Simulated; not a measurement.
**Molecular dynamics, with input and output: C2H5AlBr (part 1 of 2)**

C2H5AlBr, multiplicity 2, SMILES C[CH2][Al][Br], computed with UKS BLYP-d3bj/6-31G*.

The geometry comes from this level: PBE0-D4/def2-TZVP. Figures and captions count atoms from 1; the log counts them from 0 in places.

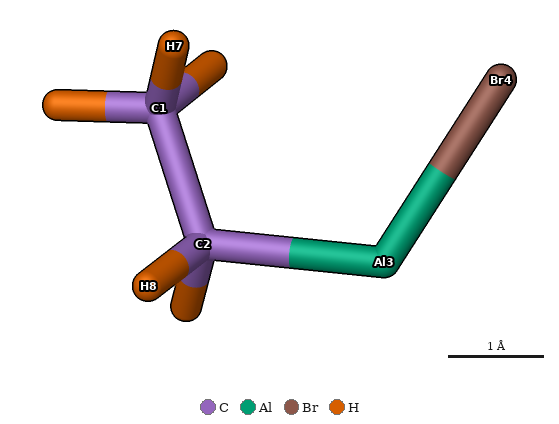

Figure 1. The input geometry (stick view, seen at a tilt; atoms are numbered from 1 in the order of the input). Sticks mark near contacts. Bond lengths as drawn: Al–Br 2.29 Å, Al–C 1.98 Å, C–C 1.52 Å and C–H 1.09 to 1.10 Å.

### Summary

| quantity | value |
| --- | --- |
| outcome | finished |
| mean temperature over the second half | 414 K |
| trajectory | 20 steps, 20 fs |
| ensemble | nvt_langevin |
| temperature in the input | 700 K |
| time step | 1 fs |
| potential energy (last step) | −78790.4757 eV |
| mean-field energy (last step) | −78790.0347 eV |
| dispersion energy (last step) | −0.4410 eV |
| ⟨S²⟩ (last step) | 0.752 |
| SCF solution under orbital rotations (last step) | stable |
| largest force (length of the vector) (last step) | 2.131 eV/Å |
| dipole moment (last step) | 2.44 D |
| hardware | 4 threads of Intel Xeon @ 2.80GHz, 23 GiB of memory available, shared host |
| wall time | 25 s (CPU time 90 s) |
| peak memory | 0.47 GiB |

### Notes

So short a trajectory is not equilibrated. The logged temperature at the start can lie below the typed one, since it is counted over all degrees of freedom. The temperature stays far from the 700 K of the thermostat over the second half: the run isn't equilibrated.

### Input file
```yaml
crystal:
  periodic: [false, false, false]
  atoms:
    - {symbol: C, position_ang: [-0.509350, 0.790946, 0.158647]}
    - {symbol: C, position_ang: [0.362183, -0.346125, 0.681223]}
    - {symbol: Al, position_ang: [0.964410, -1.649452, -0.683360]}
    - {symbol: Br, position_ang: [0.372503, -1.227683, -2.855688]}
    - {symbol: H, position_ang: [-1.427878, 0.418888, -0.300500]}
    - {symbol: H, position_ang: [-0.797611, 1.473405, 0.964513]}
    - {symbol: H, position_ang: [0.007192, 1.379855, -0.602296]}
    - {symbol: H, position_ang: [1.271485, 0.036195, 1.161944]}
    - {symbol: H, position_ang: [-0.154434, -0.922429, 1.458416]}
basis:
  gaussian: {orbitals: "6-31G*"}
magnetization: {spin_polarized: true, initial_magnetization: 1}
hamiltonian: {xc: {name: BLYP}, dispersion: d3bj}
md: {timestep: 1 fs, n_steps: 20, ensemble: nvt_langevin, temperature: 700, initial_velocities: maxwell_boltzmann, friction: 0.01, seed: 22}
```

Command:
```bash
dft run in.yaml --threads 4 --pin off --events-out ev --progress --plain --max-ram 10444MiB
```

### Output
```
Functional definition: BLYP
  name "BLYP"
  cite "Becke, Phys. Rev. A 38, 3098 (1988) doi:10.1103/PhysRevA.38.3098"
  cite "Lee, Yang & Parr, Phys. Rev. B 37, 785 (1988) doi:10.1103/PhysRevB.37.785"
  parameter beta = 0.0042
  parameter a = 0.04918
  parameter b = 0.132
  parameter c = 0.2533
  parameter d = 0.349
  exchange = b88_x(beta = beta)
  correlation = lyp_c(a = a, b = b, c = c, d = d)
1112 factors; their error is unknown
mean field evaluation 1: about -78779.9815 eV, gradient 4.5e1 eV
mean field evaluation 2: about -78726.1794 eV, gradient 9.4e1 eV
mean field evaluation 4: about -78790.1217 eV, gradient 8.0e0 eV
mean field evaluation 8: about -78790.4668 eV, gradient 2.0e-1 eV
mean field evaluation 16: about -78790.4169 eV, gradient 2.8e-4 eV
mean field -78790.41686379 eV, -2895.4944136814 hartree, gradient 2.2e-5 eV, S^2 0.751751; 0 other end points of the search recorded, 0 dependent functions left out
the calculation of the forces begins
reference -78790.41717266 eV, -2895.4944250323 hartree; 33, 32 occupied and 61, 62 virtual orbitals, 1112 factors
md step     0: t =     0.00 fs  T =   622.2 K  F+E_penalty+E_count = -78790.87315819 eV  E_kin = 0.723856 eV  (32 SCF iters)
these checks for a lower state are left out or cut short: starts, cluster_reference, orbital_swaps, neighbouring_geometries, increment
1112 factors; their error is unknown
mean field -78790.39305874 eV, -2895.4935388622 hartree, gradient 2.4e-5 eV, S^2 0.751693; 0 other end points of the search recorded, 0 dependent functions left out
[... from here on the field's lines of each further geometry are left out, up to the last ...]
md step     1: t =     1.00 fs  T =   590.3 K  F+E_penalty+E_count = -78790.85012564 eV  E_kin = 0.686716 eV  (32 SCF iters, 3 dispersion substeps)
md step     2: t =     2.00 fs  T =   504.7 K  F+E_penalty+E_count = -78790.74204019 eV  E_kin = 0.587100 eV  (32 SCF iters, 3 dispersion substeps)
md step     3: t =     3.00 fs  T =   360.2 K  F+E_penalty+E_count = -78790.59942213 eV  E_kin = 0.419090 eV  (32 SCF iters, 3 dispersion substeps)
md step     4: t =     4.00 fs  T =   234.9 K  F+E_penalty+E_count = -78790.48350305 eV  E_kin = 0.273306 eV  (30 SCF iters, 3 dispersion substeps)
md step     5: t =     5.00 fs  T =   193.7 K  F+E_penalty+E_count = -78790.41777668 eV  E_kin = 0.225304 eV  (31 SCF iters, 3 dispersion substeps)
md step     6: t =     6.00 fs  T =   182.0 K  F+E_penalty+E_count = -78790.39042571 eV  E_kin = 0.211682 eV  (32 SCF iters, 3 dispersion substeps)
md step     7: t =     7.00 fs  T =   189.0 K  F+E_penalty+E_count = -78790.38276107 eV  E_kin = 0.219858 eV  (32 SCF iters, 3 dispersion substeps)
md step     8: t =     8.00 fs  T =   177.9 K  F+E_penalty+E_count = -78790.38732934 eV  E_kin = 0.206950 eV  (31 SCF iters, 3 dispersion substeps)
md step     9: t =     9.00 fs  T =   233.6 K  F+E_penalty+E_count = -78790.42878774 eV  E_kin = 0.271708 eV  (32 SCF iters, 3 dispersion substeps)
md step    10: t =    10.00 fs  T =   280.2 K  F+E_penalty+E_count = -78790.50746323 eV  E_kin = 0.325996 eV  (32 SCF iters, 3 dispersion substeps)
md step    11: t =    11.00 fs  T =   415.7 K  F+E_penalty+E_count = -78790.59035369 eV  E_kin = 0.483565 eV  (32 SCF iters, 3 dispersion substeps)
md step    12: t =    12.00 fs  T =   459.6 K  F+E_penalty+E_count = -78790.63139251 eV  E_kin = 0.534705 eV  (32 SCF iters, 3 dispersion substeps)
md step    13: t =    13.00 fs  T =   455.4 K  F+E_penalty+E_count = -78790.62571332 eV  E_kin = 0.529766 eV  (32 SCF iters, 3 dispersion substeps)
md step    14: t =    14.00 fs  T =   432.8 K  F+E_penalty+E_count = -78790.58972985 eV  E_kin = 0.503500 eV  (32 SCF iters, 3 dispersion substeps)
md step    15: t =    15.00 fs  T =   414.4 K  F+E_penalty+E_count = -78790.54246658 eV  E_kin = 0.482059 eV  (31 SCF iters, 3 dispersion substeps)
md step    16: t =    16.00 fs  T =   400.7 K  F+E_penalty+E_count = -78790.51841001 eV  E_kin = 0.466186 eV  (32 SCF iters, 3 dispersion substeps)
md step    17: t =    17.00 fs  T =   416.9 K  F+E_penalty+E_count = -78790.51790668 eV  E_kin = 0.484960 eV  (33 SCF iters, 3 dispersion substeps)
md step    18: t =    18.00 fs  T =   420.1 K  F+E_penalty+E_count = -78790.50736610 eV  E_kin = 0.488692 eV  (32 SCF iters, 3 dispersion substeps)
md step    19: t =    19.00 fs  T =   425.0 K  F+E_penalty+E_count = -78790.47724179 eV  E_kin = 0.494430 eV  (31 SCF iters, 3 dispersion substeps)
the calculation of the forces begins
reference -78790.03465799 eV, -2895.4803678774 hartree; 33, 32 occupied and 61, 62 virtual orbitals, 1112 factors
1112 factors; their error is unknown
mean field -78790.03434592 eV, -2895.4803564092 hartree, gradient 2.9e-5 eV, S^2 0.751804; 1 other end points of the search recorded, 0 dependent functions left out
the calculation of the forces begins
reference -78790.03465799 eV, -2895.4803678774 hartree; 33, 32 occupied and 61, 62 virtual orbitals, 1112 factors
md step    20: t =    20.00 fs  T =   437.3 K  F+E_penalty+E_count = -78790.47536307 eV  E_kin = 0.508732 eV  (32 SCF iters, 3 dispersion substeps)
```

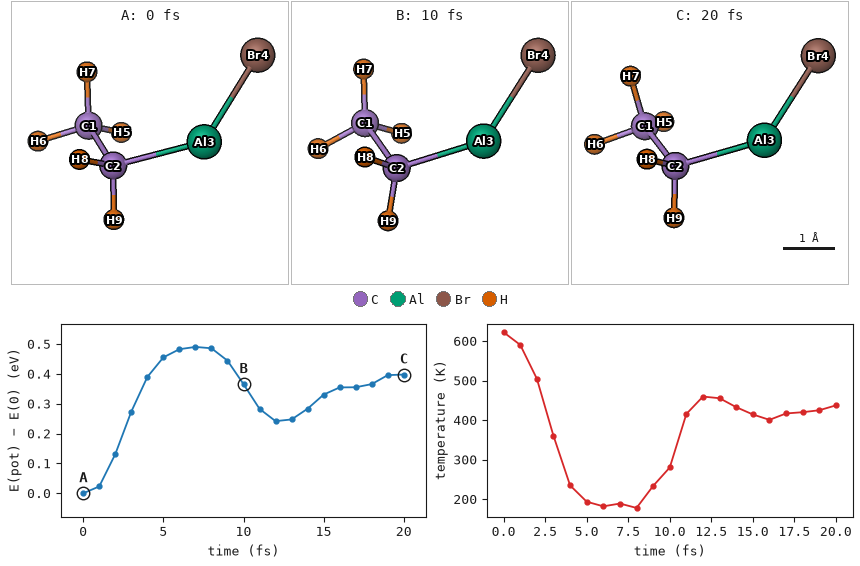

Figure 2. Frames of the molecular dynamics (ball-and-stick, seen at a tilt) above the curves, on which the letters mark them. The trajectory kept here has 21 frames over 20 fs. The temperature starts at 622 K, ranges from 178 to 622 K and averages 414 K over the second half. The potential energy ends 0.398 eV above its first value. After an unweighted best fit of the last frame on the first, the root-mean-square displacement is 0.16 Å, and H5 has moved furthest (0.30 Å).

```
Total energy: -78790.47567513 eV, -2895.4965749586 hartree
Atom 0 at    -0.496446     0.853171     0.244882 Å, force     0.578732     1.775709     0.320939 eV/Å
Atom 1 at     0.289599    -0.392081     0.666911 Å, force     0.440985     0.474611    -1.222161 eV/Å
Atom 2 at     0.970174    -1.669252    -0.702733 Å, force    -0.057489    -0.294546     0.198582 eV/Å
Atom 3 at     0.343729    -1.217322    -2.848178 Å, force    -0.129896     0.091430    -0.652515 eV/Å
Atom 4 at    -1.483881     0.903198    -0.248951 Å, force     0.377717    -1.146771    -0.554771 eV/Å
Atom 5 at    -0.732871     1.484278     1.105151 Å, force     0.027528    -0.052951     1.004741 eV/Å
Atom 6 at     0.198646     1.544546    -0.259643 Å, force    -0.174941    -0.142102    -0.700669 eV/Å
Atom 7 at     1.280772    -0.142914     1.091120 Å, force    -0.074486     0.510988     0.162005 eV/Å
Atom 8 at    -0.194001    -0.917734     1.433538 Å, force    -0.988150    -1.216368     1.443850 eV/Å
Dipole moment:     0.042064     0.077210     0.500719 e Å
```

### Trajectory as extended XYZ (Å, eV, eV/Å), 21 frames, from step=0 to step=20
```
9
Properties=species:S:1:pos:R:3:forces:R:3 step=0 time_fs=0.0 energy=-78790.87316 temperature=622.2
C    -0.5093    0.7909    0.1586   -0.1051   0.1179  -0.1292
C     0.3622   -0.3461    0.6812    0.0617  -0.0405   0.1664
Al    0.9644   -1.6495   -0.6834    0.2955  -0.4333   0.1809
Br    0.3725   -1.2277   -2.8557   -0.1414   0.1058  -0.5004
H    -1.4279    0.4189   -0.3005   -0.2958  -0.1055  -0.1368
H    -0.7976    1.4734    0.9645   -0.0956   0.2292   0.2782
H     0.0072    1.3799   -0.6023    0.1560   0.1972  -0.2304
H     1.2715    0.0362    1.1619    0.2782   0.1098   0.1408
H    -0.1544   -0.9224    1.4584   -0.1534  -0.1806   0.2305
9
Properties=species:S:1:pos:R:3:forces:R:3 step=1 time_fs=1.0 energy=-78790.85013 temperature=590.3
C    -0.5095    0.8067    0.1631    0.0377  -0.5050  -0.3894
C     0.3593   -0.3619    0.6803    0.0216   0.3203   0.6453
Al    0.9632   -1.6488   -0.6836    0.3101  -0.5112   0.1427
Br    0.3727   -1.2271   -2.8561   -0.1441   0.1128  -0.5005
H    -1.4034    0.3778   -0.3131   -0.2995   0.2532   0.0964
H    -0.7942    1.4524    1.0084   -0.1106   0.2229  -0.1563
H    -0.0002    1.3812   -0.6357   -0.0196   0.0731   0.3408
H     1.2831    0.0385    1.1466   -0.0036  -0.1303   0.0822
H    -0.1713   -0.9266    1.4873    0.2080   0.1641  -0.2612
9
Properties=species:S:1:pos:R:3:forces:R:3 step=2 time_fs=2.0 energy=-78790.74204 temperature=504.7
C    -0.5091    0.8216    0.1668   -0.0296  -1.1461  -0.5865
C     0.3563   -0.3776    0.6809   -0.0240   0.6841   1.0164
Al    0.9616   -1.6479   -0.6830    0.3329  -0.5925   0.0942
Br    0.3723   -1.2269   -2.8562   -0.1461   0.1195  -0.4951
H    -1.3828    0.3391   -0.3273   -0.1934   0.6657   0.3861
H    -0.7883    1.4335    1.0511   -0.1183   0.1804  -0.6220
H    -0.0071    1.3829   -0.6643   -0.1315   0.0006   0.8071
H     1.2904    0.0421    1.1323   -0.1986  -0.3426   0.0744
H    -0.1875   -0.9319    1.5142    0.5085   0.4309  -0.6746
9
Properties=species:S:1:pos:R:3:forces:R:3 step=3 time_fs=3.0 energy=-78790.59942 temperature=360.2
C    -0.5088    0.8360    0.1696   -0.1049  -1.8022  -0.7370
C     0.3532   -0.3933    0.6824    0.0541   1.1623   1.1995
Al    0.9598   -1.6472   -0.6819    0.3601  -0.6717   0.0366
Br    0.3714   -1.2268   -2.8558   -0.1470   0.1257  -0.4886
H    -1.3650    0.3104   -0.3372   -0.1452   0.9932   0.5995
H    -0.7844    1.4170    1.0828   -0.1262   0.2047  -0.9224
H    -0.0145    1.3835   -0.6858   -0.1656  -0.0028   1.1158
H     1.2971    0.0468    1.1182   -0.3768  -0.5460   0.0661
H    -0.1962   -0.9328    1.5341    0.6517   0.5368  -0.8695
9
Properties=species:S:1:pos:R:3:forces:R:3 step=4 time_fs=4.0 energy=-78790.48350 temperature=234.9
C    -0.5081    0.8488    0.1724   -0.2110  -2.4640  -0.8459
C     0.3510   -0.4074    0.6845    0.2040   1.6705   1.1475
Al    0.9581   -1.6471   -0.6809    0.3827  -0.7349  -0.0107
Br    0.3703   -1.2265   -2.8549   -0.1481   0.1321  -0.4861
H    -1.3508    0.2936   -0.3415   -0.1552   1.1885   0.7191
H    -0.7850    1.4006    1.1010   -0.1413   0.3275  -0.9803
H    -0.0250    1.3821   -0.6969   -0.0873   0.0967   1.2051
H     1.3016    0.0509    1.1040   -0.4772  -0.6988   0.0786
H    -0.1966   -0.9268    1.5444    0.6335   0.4823  -0.8275
```
